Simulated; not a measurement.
## Run report: LaYb₄LuAl₁₂Ni₆, geometry relaxation (part 1 of 5)

The run: geometry relaxation of LaYb₄LuAl₁₂Ni₆ (24 atoms in the cell). Method and program: DFT PBEsol, scalar-relativistic, plane waves, PAW, spin-polarised.

The structure derives from an entry of the Crystallography Open Database. It belongs to a series of runs on one base structure; here: 4 Yb, 1 La, 1 Lu on the 6 sites of Yb, cell and atoms relaxed.

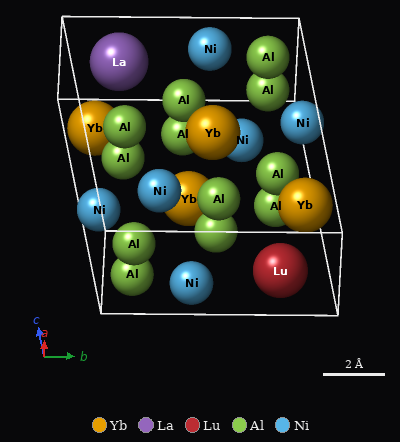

The structure as given in the input (spheres-only view of the cell of the calculation, seen at an oblique angle). An atom can appear more than once, as a periodic image.

Input
```yaml
crystal:
  lattice:
    - [0.0, 0.0, 6.9303699827]
    - [-6.0175943657, -5.0018188726, 0.0]
    - [6.0175943657, -5.0018188726, 0.0]
  atoms:
    - { symbol: Yb, position: [0.7501869906, 0.5602283326, 0.5603243345], spin: 1.0 }
    - { symbol: Yb, position: [0.7508123605, 0.8888714575, 0.2240687171], spin: -1.0 }
    - { symbol: La, position: [0.7527991003, 0.2244930852, 0.8863932311] }
    - { symbol: Yb, position: [0.2510073388, 0.446685615, 0.4435890145], spin: 1.0 }
    - { symbol: Lu, position: [0.2528079592, 0.7728520978, 0.1107999024] }
    - { symbol: Yb, position: [0.2473682343, 0.1102293187, 0.7704301209], spin: 1.0 }
    - { symbol: Al, position: [0.550404466, 0.8473306765, 0.8389986478] }
    - { symbol: Al, position: [0.5559088461, 0.1767041036, 0.5131441362] }
    - { symbol: Al, position: [0.5545857184, 0.5074319024, 0.1758281625] }
    - { symbol: Al, position: [0.0569854024, 0.1604156148, 0.1627309373] }
    - { symbol: Al, position: [0.0531070159, 0.4941757961, 0.8220992927] }
    - { symbol: Al, position: [0.0544373488, 0.8254482887, 0.49084341] }
    - { symbol: Al, position: [0.4376329193, 0.160037469, 0.1588622748] }
    - { symbol: Al, position: [0.4461448652, 0.4927626434, 0.8268035588] }
    - { symbol: Al, position: [0.4417189827, 0.8265783934, 0.4898194316] }
    - { symbol: Al, position: [0.9479783841, 0.8403052776, 0.8374452647] }
    - { symbol: Al, position: [0.9462185818, 0.175095751, 0.508279106] }
    - { symbol: Al, position: [0.9481203886, 0.5112810241, 0.1747910412] }
    - { symbol: Ni, position: [0.7454859845, 0.2855467924, 0.288439069] }
    - { symbol: Ni, position: [0.7538359368, 0.6189959223, 0.9489795175] }
    - { symbol: Ni, position: [0.7519780221, 0.9473799741, 0.609756375] }
    - { symbol: Ni, position: [0.2455824885, 0.7206643409, 0.7198599041] }
    - { symbol: Ni, position: [0.2489754048, 0.0567063344, 0.3894773111] }
    - { symbol: Ni, position: [0.2513204357, 0.3862779021, 0.0496143612] }
basis:
  ecutwfc: 420
kpoints:
  mp_grid: { grid: [4, 4, 4] }
hamiltonian:
  xc: pbesol
scf:
  occupations: { method: gaussian, width: 0.05 }
  lower_state_search: "off"
output:
  forces: true
  stress: true
  eigenvalues: true
  populations: true
  hubbard: { sites: [{ species: Yb, l: f }] }
  write_density: true
  write_potential: true
  elf: true
  volumetric_format: npy
magnetization:
  spin_polarized: true
relax:
  adjacent_minimum: "off"
  f_tol: 0.03
  max_steps: 45
  cell: { stress_tol: 0.2 }
checkpoint:
  read: start.run
  write: ck
  compress: false
  write_wavefunctions: false
  write_every: 100000
```

Machine: 8 threads of AMD EPYC (Zen 5), 32 GiB of memory available, shared host.

Command:
```bash
dft run input.yaml --threads 8 --pin off --max-ram 14336MiB --backend cpu --events-out ev --progress --plain --runs-dir out
```

The program's output
```
Yb: projections on atomic orbitals take those of the free atom [Kr 4d10] 4f14 5s2 5p6 5d0 6s2, of charge +0.00 (hamiltonian.pseudopotentials.projection_atoms); the dataset's partial waves leave at most 1.5e-4 of an orbital's norm unspanned inside its sphere
La: projections on atomic orbitals take those of the free atom [Kr 4d10] 4f0 5s2 5p6 5d1 6s2, of charge +0.00 (hamiltonian.pseudopotentials.projection_atoms); the dataset's partial waves leave at most 1.9e-5 of an orbital's norm unspanned inside its sphere
Lu: projections on atomic orbitals take those of the free atom [Kr 4d10] 4f14 5s2 5p6 5d1 6s2, of charge +0.00 (hamiltonian.pseudopotentials.projection_atoms); the dataset's partial waves leave at most 5.1e-5 of an orbital's norm unspanned inside its sphere
Engine: dft, x86_64-unknown-linux-gnu
Pseudopotentials: kind: paw
Pseudopotential: Yb, paw, valence charge 24, recommended cutoff 420 eV (normal), Yb.paw
Pseudopotential: La, paw, valence charge 11, recommended cutoff 420 eV (normal), La.paw
Pseudopotential: Lu, paw, valence charge 25, recommended cutoff 420 eV (normal), Lu.paw
Pseudopotential: Al, paw, valence charge 3, recommended cutoff 420 eV (normal), Al.paw
Pseudopotential: Ni, paw, valence charge 18, recommended cutoff 420 eV (normal), Ni.paw
Functional definition: PBEsol
  exchange = pbesol_x
  correlation = pbesol_c
Crystal: 24 atoms, lattice volume = 417.193 Å³
Basis set: ecut = 420 eV, 8191 PW (Γ), exchange–correlation on 96×108×108 points (8 copies of the dense FFT grid, shifted against one another)
Bands: 168, of which v1, the nominal top of the filled ones, is band 138 counted from 1 (137 counted from 0)
Symmetry: 1 space group operations
Space group: P1 (ITA 1), of the structure as read, at distance tolerance 7.5e-5 Å
Magnetic group: BNS 1.1 (UNI 1), of the structure as read, at distance tolerance 7.5e-5 Å
k-points: 36 of 64 (time reversal used)
Non-local potential: Yb, projectors of the file, l = 0: 3, l = 1: 2, l = 2: 2, l = 3: 3
Non-local potential: La, projectors of the file, l = 0: 3, l = 1: 2, l = 2: 2, l = 3: 3
Non-local potential: Lu, projectors of the file, l = 0: 3, l = 1: 2, l = 2: 2, l = 3: 3
Non-local potential: Al, projectors of the file, l = 0: 2, l = 1: 2, l = 2: 1
Non-local potential: Ni, projectors of the file, l = 0: 3, l = 1: 2, l = 2: 3, l = 3: 1
PAW form: soft (Blöchl's): semilocal exchange-correlation on the pseudo side does not see the compensation charge
PAW frozen core: Yb, regenerated for the run's functional, and the local potential with it (the file was generated under x = pbe(κ = 0.804, μ = 0.2195149727645171), c = pbe(β = 0.06672455060314922))
PAW frozen core: La, regenerated for the run's functional, and the local potential with it (the file was generated under x = pbe(κ = 0.804, μ = 0.2195149727645171), c = pbe(β = 0.06672455060314922))
PAW frozen core: Lu, regenerated for the run's functional, and the local potential with it (the file was generated under x = pbe(κ = 0.804, μ = 0.2195149727645171), c = pbe(β = 0.06672455060314922))
PAW frozen core: Al, regenerated for the run's functional, and the local potential with it (the file was generated under x = pbe(κ = 0.804, μ = 0.2195149727645171), c = pbe(β = 0.06672455060314922))
PAW frozen core: Ni, regenerated for the run's functional, and the local potential with it (the file was generated under x = pbe(κ = 0.804, μ = 0.2195149727645171), c = pbe(β = 0.06672455060314922))
PAW one-centre angular grid: Yb, 590 points (default); XC on 64 Gauss nodes
PAW one-centre angular grid: La, 590 points (default); XC on 64 Gauss nodes
PAW one-centre angular grid: Lu, 590 points (default); XC on 64 Gauss nodes
PAW one-centre angular grid: Al, 110 points (default); XC on 64 Gauss nodes
PAW one-centre angular grid: Ni, 590 points (default); XC on 64 Gauss nodes
Initial density: read from a saved state, or passed on in memory by an earlier SCF of this step, an earlier step, the calling program or the single point that the run made first
Stability of the state it starts from, as read at its close in the collinear treatment: not read negative (Ritz values of 1 − χ₀K, real part plus size of imaginary part, from 0.19 to 0.22, by its mixing steps under no symmetry); its run was given moments
Starting moments: Σ|m| = 4 μB on 4 of 24 sites; this step starts from the density that it was given
Initial wavefunctions: pseudopotential atomic-orbital guess
Functional: x = pbesol(κ = 0.804, μ = 0.12345679012345678), c = pbesol(β = 0.046)
iter 1 solved again at ethr=1.96e-3 eV; its pass at ethr=3.10e-3 eV (dr2=5.42e0 eV) is discarded
```

The PBEsol cell relaxation behind this (24 atoms in its input) took 6 min (wall time) on 8 threads of AMD EPYC 9R45 (Zen 5). The machine was shared, so the time is rough. The program was a development build.
